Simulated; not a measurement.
## Run report: MoS₂, geometry relaxation (part 1 of 2)

System: MoS₂ (slab, 6 atoms in the cell).
Method: DFT PBE+D3(BJ), scalar-relativistic, plane waves, PAW, PAW set soft_1, no spin polarisation.

The structure derives from an entry of the Crystallography Open Database. The input holds or restrains some coordinates. Forces given for the steps count only the free coordinates. Figures and captions count atoms from 1; the log counts them from 0 in places.

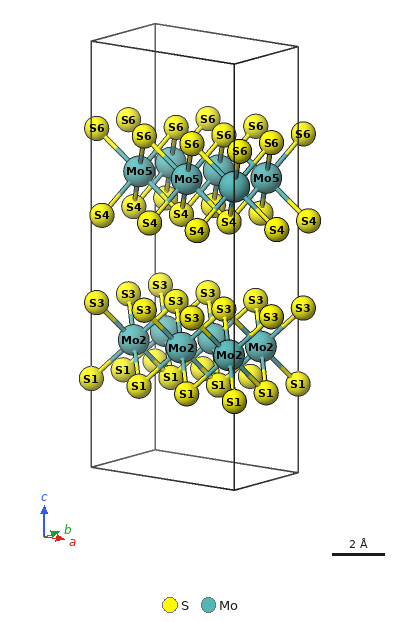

The structure as given in the input (ball-and-stick view of the 3 × 2 repeat of the cell, with the vacuum cut short, seen slightly off an axis; bonded neighbours outside the cell are drawn too; atoms are numbered from 1 in the order of the input). An atom can appear more than once, as a periodic image. Near neighbours in the periodic cell (some may lie outside the picture): S has 3 Mo at 2.42 Å; Mo has 6 S at 2.42 Å.

The input
```yaml
crystal:
  lattice:
    - [3.134659268, 0.0, 0.0]
    - [-1.567329634, 2.7146945583, 0.0]
    - [0.0, 0.0, 23.9375765799]
  atoms:
    - { symbol: S, position: [0.0, 0.0, 0.1879889547] }
    - { symbol: Mo, position: [0.6666666667, 0.3333333333, 0.2551668538] }
    - { symbol: S, position: [0.3333333333, 0.6666666667, 0.3222080569] }
    - { symbol: S, position: [0.3333333333, 0.8333333333, 0.4635201456] }
    - { symbol: Mo, position: [-0.3333333333, 0.5, 0.5305631154] }
    - { symbol: S, position: [0.0, 0.1666666667, 0.5977367319] }
basis:
  ecutwfc: 420
kpoints:
  mp_grid: { grid: [12, 12, 1] }
hamiltonian:
  xc: pbe
  pseudopotentials: { kind: paw, paw: { folder: soft_1 } }
  dispersion: d3bj
scf:
  occupations: { method: gaussian, width: 0.1 }
output:
  forces: true
  eigenvalues: true
relax:
  adjacent_minimum: "off"
  f_tol: 0.003
  max_steps: 20
  constraints: [{ site: 0 }, { sites: [1, 2, 3, 4, 5], fix: xy }]
efield:
  axis: 3
  dipole_correction: true
  ramp_width: 0.04
```

Launched with:
```bash
dft run input.yaml --threads 1 --pin off --max-ram 3072MiB --backend cpu --events-out ev --progress --plain --runs-dir out
```

What the program printed
```
Engine: dft, aarch64-unknown-linux-gnu
Pseudopotentials: kind: paw
Pseudopotential: S, paw, valence charge 6, recommended cutoff 420 eV (normal), [file]
Pseudopotential: Mo, paw, valence charge 14, recommended cutoff 420 eV (normal), [file]
Functional definition: PBE
  parameter kappa = 0.804
  parameter beta = 0.06672455060314922
  exchange = pbe_x(kappa = kappa, mu = beta*pi^2/3)
  correlation = pbe_c(beta = beta)
Crystal: 6 atoms, lattice volume = 203.700 Å³
Basis set: ecut = 420 eV, 3957 PW (Γ), exchange–correlation on 48×48×324 points (8 copies of the dense FFT grid, shifted against one another)
Bands: 32, of which v1, the nominal top of the filled ones, is band 26 counted from 1 (25 counted from 0)
Symmetry: 1 space group operations
k-points: 74 of 144 (time reversal used)
Non-local potential: S, projectors of the file, l = 0: 2, l = 1: 2, l = 2: 1
Non-local potential: Mo, projectors of the file, l = 0: 3, l = 1: 2, l = 2: 2, l = 3: 1
PAW form: soft (Blöchl's): semilocal exchange-correlation on the pseudo side does not see the compensation charge
PAW one-centre angular grid: S, 110 points (default); XC on 64 Gauss nodes
PAW one-centre angular grid: Mo, 590 points (default); XC on 64 Gauss nodes
Initial density: superposition of atomic densities (neutral atoms: chi_scale 0, normalization atom)
Initial wavefunctions: pseudopotential atomic-orbital guess
Functional: x = pbe(κ = 0.804, μ = 0.2195149727645171), c = pbe(β = 0.06672455060314922)
SCF iter   1: F=—  HF=-13529.194481 eV  |F-HF|=—  |Δ(HF+E_count)|=         —  Δρ=6.58e-2  dr2=1.49e1  ethr=3.10e-3  p=0.000 e·Å  D=1.09e-6 V/Å  ΔV_dip=-0.00 eV  dr2_dipole=1.23e-7  V_vac-E_F(+/−)=5.44/5.44 eV  ⟨swp⟩=10.1  Hψ=14417  notcnv=0
efield: sawtooth ramp at fractional position 0.8729 (placed from the atoms, in the widest stretch of the axis that holds none; the zero of the levels goes with the place), width 0.0400; the density the first Hamiltonian is built on has a dipole p = 0.000 e·Å; the dipole correction subtracts the counter field D = 1.09e-6 V/Å, which shifts the + side's vacuum level by -0.00 eV against the − side's; the planar-averaged density in the ramp window peaks in size at 1.3e-6 e/Å³
preconditioner: auto → LDOS  [metal: Δε(μ)=0.078 eV  Ē_g=8.301 eV  σ=0.100 eV  W_gap=0.40  n_scr=16 (ndim 8)  ℏωp=15.6 eV  f_vac=0.447  D(μ)=3.14/eV (n_scr^D=12)  β→1.0]
SCF iter   2: F=—  HF=-13526.872241 eV  |F-HF|=—  |Δ(HF+E_count)|=    2.32e0  Δρ=3.83e-2  dr2=3.15e0  ethr=3.10e-3  p=0.001 e·Å  D=5.75e-4 V/Å  ΔV_dip=-0.01 eV  dr2_dipole=4.35e-5  V_vac-E_F(+/−)=4.72/4.74 eV  ⟨swp⟩=3.7  Hψ=6626  notcnv=0  defer=86
SCF iter   3: F=—  HF=-13526.196820 eV  |F-HF|=—  |Δ(HF+E_count)|=   6.75e-1  Δρ=9.66e-3  dr2=2.62e-1  ethr=3.10e-3  p=0.000 e·Å  D=2.74e-4 V/Å  ΔV_dip=-0.01 eV  dr2_dipole=4.37e-4  V_vac-E_F(+/−)=5.17/5.18 eV  ⟨swp⟩=3.1  Hψ=5540  notcnv=0  defer=68
SCF iter   4: F=—  HF=-13526.134858 eV  |F-HF|=—  |Δ(HF+E_count)|=   6.20e-2  Δρ=1.25e-3  dr2=3.14e-3  ethr=5.04e-4  p=-0.000 e·Å  D=-2.39e-4 V/Å  ΔV_dip=0.01 eV  dr2_dipole=1.42e-4  V_vac-E_F(+/−)=5.12/5.11 eV  ⟨swp⟩=2.8  Hψ=5224  notcnv=0  defer=68
SCF iter   5: F=—  HF=-13526.135667 eV  |F-HF|=—  |Δ(HF+E_count)|=   8.09e-4  Δρ=2.38e-4  dr2=1.32e-4  ethr=6.05e-6  p=0.000 e·Å  D=1.31e-4 V/Å  ΔV_dip=-0.00 eV  dr2_dipole=1.81e-5  V_vac-E_F(+/−)=5.10/5.10 eV  ⟨swp⟩=2.2  Hψ=4078  notcnv=0  defer=68
SCF iter   6: F=—  HF=-13526.135738 eV  |F-HF|=—  |Δ(HF+E_count)|=   7.08e-5  Δρ=7.14e-5  dr2=1.19e-5  ethr=2.53e-7  p=-0.000 e·Å  D=-7.83e-5 V/Å  ΔV_dip=0.00 eV  dr2_dipole=7.29e-7  V_vac-E_F(+/−)=5.10/5.10 eV  ⟨swp⟩=2.6  Hψ=4997  notcnv=0  defer=68
SCF iter   7: F=—  HF=-13526.135738 eV  |F-HF|=—  |Δ(HF+E_count)|=   9.23e-9  Δρ=1.49e-5  dr2=4.78e-7  ethr=2.29e-8  p=0.000 e·Å  D=1.92e-5 V/Å  ΔV_dip=-0.00 eV  dr2_dipole=6.10e-9  V_vac-E_F(+/−)=5.10/5.10 eV  ⟨swp⟩=2.5  Hψ=4546  notcnv=0  defer=68
SCF iter   8: F=-13526.135738 eV  HF=-13526.135738 eV  |F-HF|=1.87e-8  |Δ(HF+E_count)|=   1.98e-7  Δρ=3.90e-6  dr2=3.59e-8  ethr=4.33e-10  p=0.000 e·Å  D=3.07e-6 V/Å  ΔV_dip=-0.00 eV  dr2_dipole=4.15e-10  V_vac-E_F(+/−)=5.10/5.10 eV  ⟨swp⟩=12.4  Hψ=13403  notcnv=0
SCF 1 converged in 8 iterations: F = -13526.135738 eV  dr2 = 3.59e-8
  greatest PAW one-centre occupation: 0.999 electrons in one spin orbital (limit 2), on the Mo atom at site 4 (counted from 0), in its partial waves of l = 0
relax step   1: F+E_penalty+E_count = -13526.13573782 eV  Δ(F+E_penalty+E_count) = +0.000e0 eV  max|allowed force component| = 3.428e-2 eV/Å  Δτ_max = 0.0000 Å  (8 SCF iters, dr2 threshold 2.25e-7 eV, accepted)
Initial density: handed on by an earlier stage of this run
Initial wavefunctions: those handed on with the density
iter 1 solved again at ethr=2.65e-4 eV; its pass at ethr=3.10e-3 eV (dr2=1.38e-1 eV) is discarded
SCF iter   1: F=—  HF=-13526.162358 eV  |F-HF|=—  |Δ(HF+E_count)|=         —  Δρ=7.96e-3  dr2=1.17e-1  ethr=2.65e-4  p=0.000 e·Å  D=6.13e-7 V/Å  ΔV_dip=-0.00 eV  dr2_dipole=8.88e-3  V_vac-E_F(+/−)=5.09/5.09 eV  ⟨swp⟩=1.8  Hψ=10489  notcnv=0  defer=77
efield: sawtooth ramp at fractional position 0.8729 (handed on by an earlier solve), width 0.0400; the density the first Hamiltonian is built on has a dipole p = 0.000 e·Å; the dipole correction subtracts the counter field D = 6.13e-7 V/Å, which shifts the + side's vacuum level by -0.00 eV against the − side's; the planar-averaged density in the ramp window peaks in size at 1.9e-6 e/Å³
preconditioner: auto → LDOS  [metal: Δε(μ)=0.014 eV  Ē_g=7.400 eV  σ=0.100 eV  W_gap=0.08  n_scr=16 (ndim 8)  ℏωp=15.6 eV  f_vac=0.460  D(μ)=3.42/eV (n_scr^D=12)  β→1.0]
SCF iter   2: F=—  HF=-13526.152014 eV  |F-HF|=—  |Δ(HF+E_count)|=   1.03e-2  Δρ=3.46e-3  dr2=5.57e-2  ethr=2.25e-4  p=-0.000 e·Å  D=-9.55e-5 V/Å  ΔV_dip=0.00 eV  dr2_dipole=2.80e-3  V_vac-E_F(+/−)=5.11/5.10 eV  ⟨swp⟩=2.4  Hψ=4473  notcnv=0  defer=77
SCF iter   3: F=—  HF=-13526.138315 eV  |F-HF|=—  |Δ(HF+E_count)|=   1.37e-2  Δρ=1.16e-3  dr2=4.30e-3  ethr=1.07e-4  p=-0.001 e·Å  D=-1.20e-3 V/Å  ΔV_dip=0.03 eV  dr2_dipole=3.34e-4  V_vac-E_F(+/−)=5.13/5.10 eV  ⟨swp⟩=2.1  Hψ=4355  notcnv=0  defer=77
SCF iter   4: F=—  HF=-13526.136895 eV  |F-HF|=—  |Δ(HF+E_count)|=   1.42e-3  Δρ=1.66e-4  dr2=1.89e-4  ethr=8.26e-6  p=-0.000 e·Å  D=-7.20e-5 V/Å  ΔV_dip=0.00 eV  dr2_dipole=2.32e-5  V_vac-E_F(+/−)=5.10/5.10 eV  ⟨swp⟩=3.4  Hψ=4901  notcnv=0  defer=77
SCF iter   5: F=—  HF=-13526.136872 eV  |F-HF|=—  |Δ(HF+E_count)|=   2.35e-5  Δρ=4.63e-5  dr2=2.70e-5  ethr=3.63e-7  p=-0.000 e·Å  D=-9.82e-5 V/Å  ΔV_dip=0.00 eV  dr2_dipole=3.58e-6  V_vac-E_F(+/−)=5.11/5.10 eV  ⟨swp⟩=2.4  Hψ=3994  notcnv=0  defer=77
SCF iter   6: F=—  HF=-13526.136879 eV  |F-HF|=—  |Δ(HF+E_count)|=   7.60e-6  Δρ=1.21e-5  dr2=7.75e-7  ethr=5.19e-8  p=0.000 e·Å  D=1.99e-5 V/Å  ΔV_dip=-0.00 eV  dr2_dipole=3.04e-8  V_vac-E_F(+/−)=5.10/5.10 eV  ⟨swp⟩=2.4  Hψ=3140  notcnv=0  defer=83
iter 7 did not close the SCF: its close was put off until two iterations running show no level that it waits for move by more than its bar (scf_convergence_deferred on its scf_iter line)
SCF iter   7: F=-13526.136879 eV  HF=-13526.136880 eV  |F-HF|=8.84e-9  |Δ(HF+E_count)|=   2.68e-7  Δρ=2.63e-6  dr2=3.23e-8  ethr=1.41e-10  p=0.000 e·Å  D=5.63e-5 V/Å  ΔV_dip=-0.00 eV  dr2_dipole=5.82e-9  V_vac-E_F(+/−)=5.10/5.10 eV  ⟨swp⟩=13.3  Hψ=13792  notcnv=0
iter 8 did not close the SCF: its close was put off until two iterations running show no level that it waits for move by more than its bar (scf_convergence_deferred on its scf_iter line)
SCF iter   8: F=-13526.136880 eV  HF=-13526.136880 eV  |F-HF|=1.60e-9  |Δ(HF+E_count)|=   1.50e-8  Δρ=6.69e-7  dr2=2.97e-9  ethr=6.21e-11  p=0.000 e·Å  D=5.96e-5 V/Å  ΔV_dip=-0.00 eV  dr2_dipole=7.29e-10  V_vac-E_F(+/−)=5.10/5.10 eV  ⟨swp⟩=3.0  Hψ=9471  notcnv=0
SCF iter   9: F=-13526.136880 eV  HF=-13526.136880 eV  |F-HF|=8.55e-11  |Δ(HF+E_count)|=   4.49e-9  Δρ=2.49e-7  dr2=2.26e-10  ethr=5.72e-12  p=0.000 e·Å  D=6.13e-5 V/Å  ΔV_dip=-0.00 eV  dr2_dipole=1.25e-11  V_vac-E_F(+/−)=5.10/5.10 eV  ⟨swp⟩=2.1  Hψ=7356  notcnv=0
SCF 2 converged in 9 iterations: F = -13526.136880 eV  dr2 = 2.26e-10
relax step   2: F+E_penalty+E_count = -13526.13687952 eV  Δ(F+E_penalty+E_count) = -1.142e-3 eV  max|allowed force component| = 7.139e-2 eV/Å  Δτ_max = 0.1246 Å  (9 SCF iters, dr2 threshold 7.34e-8 eV, accepted)
SCF iter   1: F=—  HF=-13526.138201 eV  |F-HF|=—  |Δ(HF+E_count)|=         —  Δρ=1.24e-3  dr2=2.60e-3  ethr=5.53e-5  p=0.000 e·Å  D=6.13e-5 V/Å  ΔV_dip=-0.00 eV  dr2_dipole=2.72e-5  V_vac-E_F(+/−)=5.10/5.10 eV  ⟨swp⟩=2.1  Hψ=5226  notcnv=0  defer=79
efield: sawtooth ramp at fractional position 0.8729 (handed on by an earlier solve), width 0.0400; the density the first Hamiltonian is built on has a dipole p = 0.000 e·Å; the dipole correction subtracts the counter field D = 6.13e-5 V/Å, which shifts the + side's vacuum level by -0.00 eV against the − side's; the planar-averaged density in the ramp window peaks in size at 1.8e-6 e/Å³
preconditioner: auto → LDOS  [metal: Δε(μ)=0.016 eV  Ē_g=7.393 eV  σ=0.100 eV  W_gap=0.09  n_scr=16 (ndim 8)  ℏωp=15.6 eV  f_vac=0.458  D(μ)=3.46/eV (n_scr^D=12)  β→1.0]
SCF iter   2: F=—  HF=-13526.137837 eV  |F-HF|=—  |Δ(HF+E_count)|=   3.64e-4  Δρ=5.31e-4  dr2=1.45e-3  ethr=5.01e-6  p=-0.000 e·Å  D=-1.17e-4 V/Å  ΔV_dip=0.00 eV  dr2_dipole=6.90e-5  V_vac-E_F(+/−)=5.10/5.10 eV  ⟨swp⟩=3.4  Hψ=5529  notcnv=0  defer=77
SCF iter   3: F=—  HF=-13526.137500 eV  |F-HF|=—  |Δ(HF+E_count)|=   3.38e-4  Δρ=1.63e-4  dr2=8.96e-5  ethr=2.79e-6  p=0.000 e·Å  D=8.86e-5 V/Å  ΔV_dip=-0.00 eV  dr2_dipole=5.01e-6  V_vac-E_F(+/−)=5.10/5.10 eV  ⟨swp⟩=2.0  Hψ=4006  notcnv=0  defer=77
SCF iter   4: F=—  HF=-13526.137461 eV  |F-HF|=—  |Δ(HF+E_count)|=   3.90e-5  Δρ=2.91e-5  dr2=6.97e-6  ethr=1.72e-7  p=0.000 e·Å  D=2.37e-6 V/Å  ΔV_dip=-0.00 eV  dr2_dipole=5.89e-7  V_vac-E_F(+/−)=5.10/5.10 eV  ⟨swp⟩=2.7  Hψ=4458  notcnv=0  defer=77
SCF iter   5: F=—  HF=-13526.137460 eV  |F-HF|=—  |Δ(HF+E_count)|=   1.06e-6  Δρ=9.25e-6  dr2=9.78e-7  ethr=1.34e-8  p=0.000 e·Å  D=1.57e-5 V/Å  ΔV_dip=-0.00 eV  dr2_dipole=1.11e-7  V_vac-E_F(+/−)=5.10/5.10 eV  ⟨swp⟩=2.9  Hψ=4300  notcnv=0  defer=77
SCF iter   6: F=-13526.137459 eV  HF=-13526.137459 eV  |F-HF|=3.43e-9  |Δ(HF+E_count)|=   3.73e-8  Δρ=2.12e-6  dr2=2.70e-8  ethr=6.13e-10  p=0.000 e·Å  D=2.02e-6 V/Å  ΔV_dip=-0.00 eV  dr2_dipole=1.50e-9  V_vac-E_F(+/−)=5.10/5.10 eV  ⟨swp⟩=10.5  Hψ=11564  notcnv=0
SCF 3 converged in 6 iterations: F = -13526.137459 eV  dr2 = 2.70e-8
  greatest PAW one-centre occupation: 0.999 electrons in one spin orbital (limit 2), on the Mo atom at site 1 (counted from 0), in its partial waves of l = 0
relax step   3: F+E_penalty+E_count = -13526.13745948 eV  Δ(F+E_penalty+E_count) = -5.800e-4 eV  max|allowed force component| = 2.970e-3 eV/Å  Δτ_max = 0.0209 Å  (6 SCF iters, dr2 threshold 3.19e-7 eV, accepted)
iter 1 solved again at ethr=5.17e-11 eV; its pass at ethr=3.10e-3 eV (dr2=2.69e-8 eV) is discarded
SCF iter   1: F=—  HF=-13526.137477 eV  |F-HF|=—  |Δ(HF+E_count)|=         —  Δρ=2.31e-6  dr2=2.73e-8  ethr=5.17e-11  p=0.000 e·Å  D=2.02e-6 V/Å  ΔV_dip=-0.00 eV  dr2_dipole=1.61e-9  V_vac-E_F(+/−)=5.10/5.10 eV  ⟨swp⟩=1.2  Hψ=6526  notcnv=0
efield: sawtooth ramp at fractional position 0.8729 (handed on by an earlier solve), width 0.0400; the density the first Hamiltonian is built on has a dipole p = 0.000 e·Å; the dipole correction subtracts the counter field D = 2.02e-6 V/Å, which shifts the + side's vacuum level by -0.00 eV against the − side's; the planar-averaged density in the ramp window peaks in size at 1.8e-6 e/Å³
SCF iter   2: F=-13526.137460 eV  HF=-13526.137460 eV  |F-HF|=9.04e-10  |Δ(HF+E_count)|=   1.72e-5  Δρ=9.22e-7  dr2=1.56e-9  ethr=1.73e-11  p=-0.000 e·Å  D=-6.44e-6 V/Å  ΔV_dip=0.00 eV  dr2_dipole=3.77e-11  V_vac-E_F(+/−)=5.10/5.10 eV  ⟨swp⟩=4.0  Hψ=10911  notcnv=0
SCF 4 converged in 2 iterations: F = -13526.137460 eV  dr2 = 1.56e-9
relax step   4: F+E_penalty+E_count = -13526.13745950 eV  Δ(F+E_penalty+E_count) = -2.180e-8 eV  max|allowed force component| = 2.965e-3 eV/Å  Δτ_max = 0.0000 Å  (2 SCF iters, accepted)
```

Timing: a run of the PBE+D3(BJ) relaxation behind this (6 atoms in its input) took 3.8 min of wall time on one thread of Arm Neoverse V2, with a peak memory of 0.64 GiB. The host was shared, and the program was a development build.
